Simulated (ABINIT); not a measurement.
**Run report: SrCl₂, Bethe–Salpeter calculation (part 1 of 2)**

- system: SrCl₂ (Fm-3m, 3 atoms in the cell)
- method: Kohn-Sham DFT of a periodic cell, PBE, PseudoDojo NC SR PBE v0.4.1 standard, BSE, no spin polarisation (ABINIT 10.8.3)

The structure derives from an entry of the Crystallography Open Database.

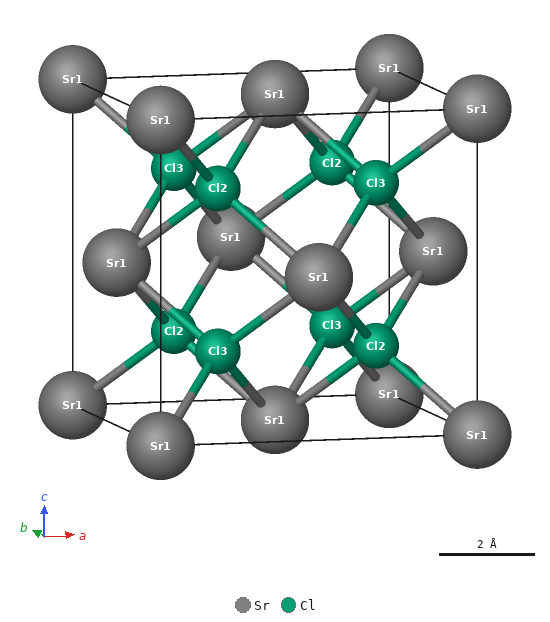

*The input geometry (ball-and-stick view of the cell 4 times as large as that of the calculation, set on its symmetry axes, seen slightly off an axis; atoms are numbered from 1 in the order of the input). An atom can appear more than once, as a periodic image.*

Near neighbours in the periodic cell (some may lie outside the picture): Sr has 8 Cl at 3.02 Å; Cl has 4 Sr at 3.02 Å.

Input file:
```
ndtset 3

pp_dirpath "./"
pseudos "Sr.upf, Cl.upf"

acell 4.9332718803 4.9332718803 4.9332718803 Angstrom
rprim
     0.0000000000     0.7071067812     0.7071067812
     0.7071067812     0.0000000000     0.7071067812
     0.7071067812     0.7071067812     0.0000000000
ntypat 2
znucl 38 17
natom 3
typat 1 2 2
xred
            0.0            0.0            0.0
            3/4            3/4            3/4
            1/4            1/4            1/4

ecut 26.0

kptopt 1
ngkpt 4 4 4
nshiftk 1
shiftk 0.11 0.21 0.31
chksymbreak 0
istwfk *1

ixc 11

occopt 1

nstep 80
diemac 6.0

iomode 3
prteig 0
prtebands 0

nband1 12
tolvrs1 1.0e-12
prtden1 1
prtwf1 0
ngkpt1 4 4 4
nshiftk1 1
shiftk1 0.0 0.0 0.0

iscf2 -2
getden2 1
nband2 21
nbdbuf2 4
tolwfr2 1.0e-12
nstep2 120
prtden2 0

optdriver3 99
getwfk3 2
getden3 1
bs_calctype3 1
mbpt_sciss3 3.1 eV
bs_exchange_term3 1
bs_coulomb_term3 21
mdf_epsinf3 2.85
bs_coupling3 0
bs_algorithm3 2
bs_haydock_niter3 200
bs_haydock_tol3 0.02 0.0
bs_loband3 7
nband3 15
ecutwfn3 25.0
ecuteps3 5.0
bs_freq_mesh3 0.0 18.0 0.05 eV
zcut3 0.2 eV
inclvkb3 2
```

Run on 1 thread of Arm Neoverse V1, 24 GiB of memory available, shared host.

Launched with:
```bash
abinit run.abi > log 2>&1
```

Output:
```
.Version 10.8.3 of ABINIT
 DATASET    1 : space group Fm -3 m (#225); Bravais cF (face-center cubic)
================================================================================
 Values of the parameters that define the memory need for DATASET  1.
     intxc =       0    ionmov =       0      iscf =       7    lmnmax =       6
     lnmax =       6     mgfft =      45  mpssoang =       3    mqgrid =    3001
     natom =       3  nloc_mem =       1    nspden =       1   nspinor =       1
    nsppol =       1      nsym =      48    n1xccc =    2501    ntypat =       2
    occopt =       1   xclevel =       2
       mpw =        3695          nfft =       91125          nkpt =           8
================================================================================
================================================================================

 DATASET    2 : space group Fm -3 m (#225); Bravais cF (face-center cubic)
================================================================================
 Values of the parameters that define the memory need for DATASET  2.
     intxc =       0    ionmov =       0      iscf =      -2    lmnmax =       6
     lnmax =       6     mgfft =      45  mpssoang =       3    mqgrid =    3001
     natom =       3  nloc_mem =       1    nspden =       1   nspinor =       1
    nsppol =       1      nsym =      48    n1xccc =    2501    ntypat =       2
    occopt =       1   xclevel =       2
       mpw =        3654          nfft =       91125          nkpt =          64
================================================================================
================================================================================

 DATASET    3 : space group Fm -3 m (#225); Bravais cF (face-center cubic)
================================================================================
 Values of the parameters that define the memory need for DATASET  3.
     intxc =       0    ionmov =       0      iscf =       7    lmnmax =       6
     lnmax =       6     mgfft =      45  mpssoang =       3    mqgrid =    3001
     natom =       3  nloc_mem =       1    nspden =       1   nspinor =       1
    nsppol =       1      nsym =      48    n1xccc =    2501    ntypat =       2
    occopt =       1   xclevel =       2
       mpw =        3446          nfft =       91125          nkpt =          64
================================================================================
================================================================================

--------------------------------------------------------------------------------
------------- Echo of variables that govern the present computation ------------
--------------------------------------------------------------------------------
 -outvars: echo values of preprocessed input variables --------
            acell      9.3225327584E+00  9.3225327584E+00  9.3225327584E+00 Bohr
              amu      8.76200000E+01  3.54527000E+01
  bs_coulomb_term1         11
  bs_coulomb_term2         11
  bs_coulomb_term3         21
     bs_freq_mesh1     0.00000000E+00  0.00000000E+00  3.67493222E-04 Hartree
     bs_freq_mesh2     0.00000000E+00  0.00000000E+00  3.67493222E-04 Hartree
     bs_freq_mesh3     0.00000000E+00  6.61487799E-01  1.83746611E-03 Hartree
 bs_haydock_niter1        100
 bs_haydock_niter2        100
 bs_haydock_niter3        200
        bs_loband1          0
        bs_loband2          0
        bs_loband3          7
      chksymbreak           0
           diemac      6.00000000E+00
             ecut1     2.60000000E+01 Hartree
             ecut2     2.60000000E+01 Hartree
             ecut3     2.50000000E+01 Hartree
          ecuteps1     0.00000000E+00 Hartree
          ecuteps2     0.00000000E+00 Hartree
          ecuteps3     5.00000000E+00 Hartree
          ecutwfn1     0.00000000E+00 Hartree
          ecutwfn2     0.00000000E+00 Hartree
          ecutwfn3     2.50000000E+01 Hartree
           getden1          0
           getden2          1
           getden3          1
           getwfk1          0
           getwfk2          0
           getwfk3          2
             iscf1          7
             iscf2         -2
             iscf3          7
              ixc          11
           jdtset        1    2    3
                       outvar_i_n : Printing only first  50 k-points.
         kptrlatt        4    0    0      0    4    0      0    0    4
          kptrlen      3.72901310E+01
       mbpt_sciss1     0.00000000E+00 Hartree
       mbpt_sciss2     0.00000000E+00 Hartree
       mbpt_sciss3     1.13922899E-01 Hartree
       mdf_epsinf1     0.00000000E+00
       mdf_epsinf2     0.00000000E+00
       mdf_epsinf3     2.85000000E+00
            natom           3
            nband1         12
            nband2         21
            nband3         15
           nbdbuf1          0
           nbdbuf2          4
           nbdbuf3          0
           ndtset           3
            ngfft          45      45      45
             nkpt1          8
             nkpt2         64
             nkpt3         64
           npweps1          0
           npweps2          0
           npweps3        331
            nstep1         80
            nstep2        120
            nstep3         80
             nsym          48
           ntypat           2
        optdriver1          0
        optdriver2          0
        optdriver3         99
           prtden1          1
           prtden2          0
           prtden3          1
        prtebands           0
           prteig           0
            prtwf1          0
            prtwf2          1
            prtwf3          1
            rprim      0.0000000000E+00  7.0710678120E-01  7.0710678120E-01
                       7.0710678120E-01  0.0000000000E+00  7.0710678120E-01
                       7.0710678120E-01  7.0710678120E-01  0.0000000000E+00
           shiftk1     0.00000000E+00  0.00000000E+00  0.00000000E+00
           shiftk2     1.10000000E-01  2.10000000E-01  3.10000000E-01
           shiftk3     1.10000000E-01  2.10000000E-01  3.10000000E-01
          spgroup         225
           tolvrs1     1.00000000E-12
           tolvrs2     0.00000000E+00
           tolvrs3     0.00000000E+00
           tolwfr1     0.00000000E+00
           tolwfr2     1.00000000E-12
           tolwfr3     0.00000000E+00
            typat      1  2  2
                       outvars : Printing only first  50 k-points.
           xangst      0.0000000000E+00  0.0000000000E+00  0.0000000000E+00
                       5.2325250001E+00  5.2325250001E+00  5.2325250001E+00
                       1.7441750000E+00  1.7441750000E+00  1.7441750000E+00
            xcart      0.0000000000E+00  0.0000000000E+00  0.0000000000E+00
                       9.8880391971E+00  9.8880391971E+00  9.8880391971E+00
                       3.2960130657E+00  3.2960130657E+00  3.2960130657E+00
             xred      0.0000000000E+00  0.0000000000E+00  0.0000000000E+00
                       7.5000000000E-01  7.5000000000E-01  7.5000000000E-01
                       2.5000000000E-01  2.5000000000E-01  2.5000000000E-01
             zcut1     3.67493260E-03 Hartree
             zcut2     3.67493260E-03 Hartree
             zcut3     7.34986444E-03 Hartree
            znucl       38.00000   17.00000

================================================================================

 chkinp: Checking input parameters for consistency, jdtset=   1.

 chkinp: Checking input parameters for consistency, jdtset=   2.

 chkinp: Checking input parameters for consistency, jdtset=   3.

================================================================================
== DATASET  1 ==================================================================

--- !DatasetInfo
iteration_state: {dtset: 1, }
dimensions: {natom: 3, nkpt: 8, mband: 12, nsppol: 1, nspinor: 1, nspden: 1, mpw: 3695, }
cutoff_energies: {ecut:  26.0, pawecutdg:  -1.0, }
electrons: {nelect:   2.40000000E+01, charge:   0.00000000E+00, occopt:   1.00000000E+00, tsmear:   1.00000000E-02, }
meta: {optdriver: 0, ionmov: 0, optcell: 0, iscf: 7, paral_kgb: 0, }
...

 Exchange-correlation functional for the present dataset will be:
  GGA: Perdew-Burke-Ernzerhof functional - ixc=11
  J.P.Perdew, K.Burke, M.Ernzerhof, PRL 77, 3865 (1996)

 Real(R)+Recip(G) space primitive vectors, cartesian coordinates (Bohr,Bohr^-1):
 R(1)=  0.0000000  6.5920261  6.5920261  G(1)= -0.0758492  0.0758492  0.0758492
 R(2)=  6.5920261  0.0000000  6.5920261  G(2)=  0.0758492 -0.0758492  0.0758492
 R(3)=  6.5920261  6.5920261  0.0000000  G(3)=  0.0758492  0.0758492 -0.0758492
 Unit cell volume ucvol=  5.7291047E+02 bohr^3
 Angles (23,13,12)=  6.00000000E+01  6.00000000E+01  6.00000000E+01 degrees

 getcut: wavevector=  0.0000  0.0000  0.0000  ngfft=  45  45  45
         ecut(hartree)=     26.000   => boxcut(ratio)=   2.05621

--- Pseudopotential description ------------------------------------------------
- pspini: atom type   1  psp file is ./Sr.upf
  38.00000  10.00000  171031                  znucl, zion, pspdat
12 -101130 2 -1 1834                          pspcod,pspxc,lmax,lloc,mmax
     nproj     2     2     2

- pspini: atom type   2  psp file is ./Cl.upf
  17.00000   7.00000  171031                  znucl, zion, pspdat
12 -101130 2 -1 1028                          pspcod,pspxc,lmax,lloc,mmax
     nproj     2     2     2

   7.46341878E+02                                ecore*ucvol(ha*bohr**3)
--------------------------------------------------------------------------------

================================================================================

--- !BeginCycle
iteration_state: {dtset: 1, }
solver: {iscf: 7, nstep: 80, nline: 4, wfoptalg: 0, }
tolerances: {tolvrs: 1.00E-12, }
...

     iter   Etot(hartree)      deltaE(h)  residm     vres2
 ETOT  1  -67.245907121486    -6.725E+01 4.664E-02 6.944E+01
 ETOT  2  -67.303827419403    -5.792E-02 6.257E-05 1.083E+01
 ETOT  3  -67.305802772599    -1.975E-03 1.921E-05 7.176E-01
 ETOT  4  -67.305850547258    -4.777E-05 2.597E-06 4.225E-02
 ETOT  5  -67.305853276577    -2.729E-06 4.549E-08 4.450E-03
 ETOT  6  -67.305853398218    -1.216E-07 8.093E-10 7.133E-05
 ETOT  7  -67.305853401965    -3.747E-09 2.814E-11 1.028E-06
 ETOT  8  -67.305853402037    -7.215E-11 2.594E-12 2.480E-08
 ETOT  9  -67.305853402041    -3.652E-12 8.052E-14 2.144E-10
 ETOT 10  -67.305853402041     1.563E-13 7.070E-16 6.531E-12
 ETOT 11  -67.305853402041    -1.705E-13 5.571E-18 5.050E-14

 At SCF step   11       vres2   =  5.05E-14 < tolvrs=  1.00E-12 =>converged.

 Cartesian components of stress tensor (hartree/bohr^3)
  sigma(1 1)= -1.75591607E-05  sigma(3 2)=  0.00000000E+00
  sigma(2 2)= -1.75591607E-05  sigma(3 1)=  0.00000000E+00
  sigma(3 3)= -1.75591607E-05  sigma(2 1)=  0.00000000E+00

--- !ResultsGS
iteration_state: {dtset: 1, }
comment   : Summary of ground state results
lattice_vectors:
- [  0.0000000,   6.5920261,   6.5920261, ]
- [  6.5920261,   0.0000000,   6.5920261, ]
- [  6.5920261,   6.5920261,   0.0000000, ]
lattice_lengths: [   9.32253,    9.32253,    9.32253, ]
lattice_angles: [ 60.000,  60.000,  60.000, ] # degrees, (23, 13, 12)
lattice_volume:   5.7291047E+02
convergence: {deltae: -1.705E-13, res2:  5.050E-14, residm:  5.571E-18, diffor: null, }
etotal    :  -6.73058534E+01
entropy   :   0.00000000E+00
fermie    :   6.12940803E-02
cartesian_stress_tensor: # hartree/bohr^3
- [ -1.75591607E-05,   0.00000000E+00,   0.00000000E+00, ]
- [  0.00000000E+00,  -1.75591607E-05,   0.00000000E+00, ]
- [  0.00000000E+00,   0.00000000E+00,  -1.75591607E-05, ]
pressure_GPa:   5.1661E-01
xred      :
- [  0.0000E+00,   0.0000E+00,   0.0000E+00, Sr]
- [  7.5000E-01,   7.5000E-01,   7.5000E-01, Cl]
- [  2.5000E-01,   2.5000E-01,   2.5000E-01, Cl]
cartesian_forces: # hartree/bohr
- [  4.35701383E-28,  -2.17850692E-28,  -1.49471836E-44, ]
- [  1.08925346E-28,  -2.17850692E-28,   3.26776038E-28, ]
- [ -5.44626729E-28,   4.35701383E-28,  -3.26776038E-28, ]
force_length_stats: {min:   4.07561325E-28, max:   7.70218507E-28, mean:   5.54969596E-28, }
...

 Integrated electronic density in atomic spheres:
 ------------------------------------------------
 Atom  Sphere_radius  Integrated_density
    1        2.00000          6.75629079
    2        2.00000          5.07824680
    3        2.00000          5.07824680
================================================================================

 ----iterations are completed or convergence reached----
```

Run time: the ABINIT run behind this (3 atoms in its input) took 7.3 min (wall time) on one thread of Arm Neoverse V1. The machine was shared with other jobs, which can slow a run.
